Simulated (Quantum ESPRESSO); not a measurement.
# LiH (Fm-3m): a worked LO-TO splitting

How high does the longitudinal optical mode of LiH (Fm-3m) lie, given the transverse one, the Born charge and ε∞?

Calculated with Quantum ESPRESSO 7.5; DFT LDA, scalar-relativistic, plane waves, PseudoDojo norm-conserving pseudopotentials.

The database entry behind the starting cell differs from later determinations by our own check (the deuteride, about 0.2 % short), so it need not match the best structure at ambient conditions.

### 1. Set-up

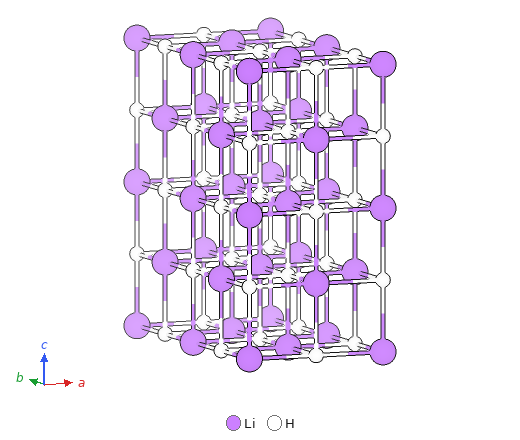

The cell as given, slightly off an axis (lithium purple, hydrogen white). 1×2×2 cells are drawn. This picture shows the conventional cell, with its axes. Some periodic images of atoms are drawn too.

Coordinates:

```xyz
2
Lattice="0.0000 1.9548 1.9548 1.9548 0.0000 1.9548 1.9548 1.9548 0.0000" Properties=species:S:1:pos:R:3 pbc="T T T"
Li    0.0000    0.0000    0.0000
H     1.9548    1.9548    1.9548
```

This is the cell after its relaxation at this level of theory, not the database cell from which that began.

### 2. What the response run gave

A linear-response run on the relaxed cell, with the response to an electric field; only its zone-centre results are used. Cutoff 74 Ry, k mesh 8×8×8.

The log of the run:

```text
[banners, grids, parts of the stress and lines that vanish by symmetry left out]
Program PHONON v.7.5
     Reading xml data from directory:

[...]
Exchange-correlation= PW
                           (   1   4   0   0   0   0   0)
[...]
kinetic-energy cut-off    =      74.0000  Ry
     charge density cut-off    =     296.0000  Ry
     convergence threshold     =      1.0E-18
[...]
Exchange-correlation= PW
                           (   1   4   0   0   0   0   0)
[...]
q = (   0.0000000   0.0000000   0.0000000 )
     49 Sym.Ops. (with q -> -q+G )
     G cutoff =  204.6295  (   8657 G-vectors)     FFT grid: ( 30, 30, 30)
     number of k points=    29
[...]
Mode symmetry, O_h (m-3m)  point group:
[...]
Dielectric constant
[...]
End of electric fields calculation
          Dielectric constant in cartesian axis
          (       5.195883145       0.000000000       0.000000000 )
          (       0.000000000       5.195883145       0.000000000 )
          (       0.000000000       0.000000000       5.195883145 )
          Effective charges (d Force / dE) in cartesian axis without acoustic sum rule applied (asr)
           atom    1  Li    Mean Z*:        1.03568
      Ex  (        1.03568       -0.00000        0.00000 )
      Ey  (       -0.00000        1.03568        0.00000 )
      Ez  (        0.00000        0.00000        1.03568 )
           atom    2  H     Mean Z*:       -1.04531
      Ex  (       -1.04531       -0.00000        0.00000 )
      Ey  (       -0.00000       -1.04531       -0.00000 )
      Ez  (        0.00000        0.00000       -1.04531 )
          Effective charges Sum: Mean:       -0.00963
[...]
Effective charges (d Force / dE) in cartesian axis with asr applied:
           atom    1  Li    Mean Z*:        1.04050
[...]
atom    2  H     Mean Z*:       -1.04050
[...]
Representation #   1 modes #   1   2   3
[...]
End of self-consistent calculation
     Convergence has been achieved
     Representation #   2 modes #   4   5   6
[...]
End of self-consistent calculation
     Convergence has been achieved
[...]
Dielectric constant in cartesian axis
          (       5.195883145       0.000000000       0.000000000 )
          (       0.000000000       5.195883145       0.000000000 )
          (       0.000000000       0.000000000       5.195883145 )
          Effective charges (d Force / dE) in cartesian axis without acoustic sum rule applied (asr)
           atom    1  Li    Mean Z*:        1.03568
      Ex  (        1.03568       -0.00000        0.00000 )
      Ey  (       -0.00000        1.03568        0.00000 )
      Ez  (        0.00000        0.00000        1.03568 )
           atom    2  H     Mean Z*:       -1.04531
      Ex  (       -1.04531       -0.00000        0.00000 )
      Ey  (       -0.00000       -1.04531       -0.00000 )
      Ez  (        0.00000        0.00000       -1.04531 )
          Effective charges Sum: Mean:       -0.00963
[...]
Effective charges (d Force / dE) in cartesian axis with asr applied:
           atom    1  Li    Mean Z*:        1.04050
[...]
atom    2  H     Mean Z*:       -1.04050
[...]
q = (    0.000000000   0.000000000   0.000000000 )
[...]
freq (    1) =       0.027237 [THz] =       0.908526 [cm-1]
     freq (    2) =       0.027237 [THz] =       0.908526 [cm-1]
     freq (    3) =       0.027237 [THz] =       0.908526 [cm-1]
     freq (    4) =      19.367512 [THz] =     646.030674 [cm-1]
     freq (    5) =      19.367512 [THz] =     646.030674 [cm-1]
     freq (    6) =      19.367512 [THz] =     646.030674 [cm-1]
[...]
Mode symmetry, O_h (m-3m)  point group:
     freq (   1-   3) =          0.9  [cm-1]   --> T_1u G_15  G_4- I
     freq (   4-   6) =        646.0  [cm-1]   --> T_1u G_15  G_4- I

   JOB DONE.
```

```tsv
quantity	value
cell volume Ω (Å³)	14.940
mass of Li (u)	6.940
mass of H (u)	1.008
Born charge of Li, raw (e)	1.036
Born charge of H, raw (e)	-1.045
ε∞	5.196
ω(TO) after the sum rule (cm⁻¹)	646.0
```

### 3. The calculation

The charges must sum to zero over the cell; taking off their mean, -0.005 e, leaves Z* = 1.040 e on Li. In the polar mode Li moves against H, so the reduced mass is μ = 6.94 × 1.01 / 7.95 = 0.880 u.

A longitudinal wave builds up a field that adds to the restoring force: ω(LO)² = ω(TO)² + 4π Z*² / (μ Ω ε∞), in Hartree atomic units. With μ = 1604 electron masses and Ω = 100.82 bohr³ the second term is 1.6187e-05 Ha², or 779723 cm⁻² (1 Ha = 219474.6 cm⁻¹).

So ω(LO) = √(417368 + 779723) = 1094.1 cm⁻¹, and by the Lyddane-Sachs-Teller relation ε₀ = ε∞ (ω(LO)/ω(TO))² = 14.90.

### 4. Check against the program

The analysis program adds the same non-analytic term to the full matrix, here for q along (1 0 0).

The log of the run:

```text
[banner, memory and clock lines left out]
Program DYNMAT v.7.5

     Reading Dynamical Matrix from file g.dyn
     ...Force constants read
     ...epsilon and Z* read

     Polarizability (A^3 units)
     multiply by 0.416905 for Clausius-Mossotti correction
         4.988344    0.000000    0.000000
         0.000000    4.988344    0.000000
         0.000000    0.000000    4.988344

     IR activities are in (D/A)^2/amu units

# mode   [cm-1]    [THz]      IR
    1     -0.00   -0.0000    0.0000
    2     -0.00   -0.0000    0.0000
    3      0.00    0.0000    0.0000
    4    646.04   19.3677   28.3784
    5    646.04   19.3677   28.3784
    6   1094.11   32.8007   28.3784
```

ε₀ comes from the program's run without a direction of q.

```tsv
quantity	by hand	program
ω(LO) (cm⁻¹)	1094.1	1094.1
ε₀	14.90	14.90
```

### 5. Outcome

```yaml
to_mode: 646.0 cm⁻¹
lo_mode: 1094 cm⁻¹
static_dielectric_constant: 14.90
```

The LO mode of LiH (Fm-3m) lies at 1094 cm⁻¹, 448 cm⁻¹ above the TO mode; the formula meets the program within 0.1 cm⁻¹, as it must for a cubic crystal with one polar mode. ω(LO)² − ω(TO)² goes with Z*²/ε∞: an error of 5 % in ε∞ would move the LO mode by 17.1 cm⁻¹, and semilocal functionals tend to overestimate ε∞. These are harmonic values at zero temperature, at the volume of this functional, for the structure held cubic; stability elsewhere in the zone is no part of this calculation.

Wall times in the study that this comes from, which may hold more runs than are used here (LDA, LiH, 2 atoms, k-mesh 8×8×8, cutoff 74 Ry), on shared hosts:

| program | run | hardware | runs | wall time |
| --- | --- | --- | --- | --- |
| Quantum ESPRESSO's pw.x | SCF | 4 MPI ranks of Intel Xeon at 2.70GHz | 1 | 2.2 s |
| Quantum ESPRESSO's ph.x | phonons by linear response | 4 MPI ranks of Intel Xeon at 2.70GHz | 1 | 11 s |
| Quantum ESPRESSO's dynmat.x | zone-centre modes, IR and Raman | 1 thread of Intel Xeon at 2.70GHz | 2 | 0.76 s each |

Each time is that of one step. Some steps read the files of earlier runs, which need not all be listed here.

[Host names and launcher messages were left out of these logs when they were recorded.]

[Logs are printed without paths, hosts, clocks, repeated set-up lines and the standing remarks that a program may print on its own settings, such as how far it seeks lower states.]

[Hosts, paths, dates, database ids (printed as entryN), source tags and the programs' standing remarks are cut or masked in the printed files.]
